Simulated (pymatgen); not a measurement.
# Simulated neutron powder pattern of AlPt₃

AlPt₃ is cubic, space group Pm3̄m (No. 221). What is shown is a simulation from the crystal structure: neutrons of 1 Å, from 0° to 80°, kinematic theory, B factors of 0.6 to 0.9 Å². Lines under 0.5 % of the strongest are left out.

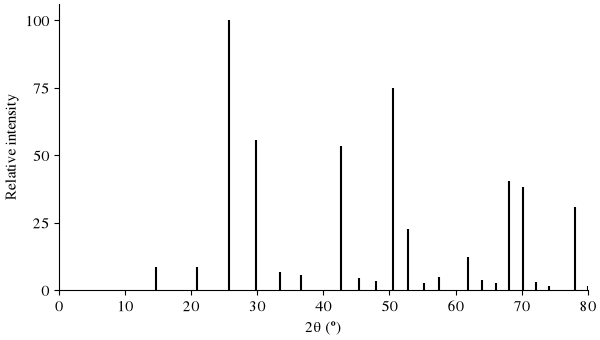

## Read from the plot

1. What d belongs to the highest line, at 2θ = 25.73°?
2. Where would the line at 68.15° stand with neutrons of 1.54 Å?
3. The line at 68.15° is (331). How long is the edge of the cubic cell?

## Answers

1. d = λ / (2 sin θ) = 1.0000 / (2 × sin 12.865°) = 2.246 Å; the planes are (111).
2. The spacing stays at 0.892 Å, so sin θ = 1.54 / (2 × 0.892) = 0.8632 and 2θ = 119.3°.
3. a = d√19 = 0.892 × 4.359 = 3.89 Å.

Cost of the run (pymatgen, neutron powder pattern, AlPt3): 2 s of wall time on 1 thread of AMD EPYC 9R14 (Zen 4), shared host.
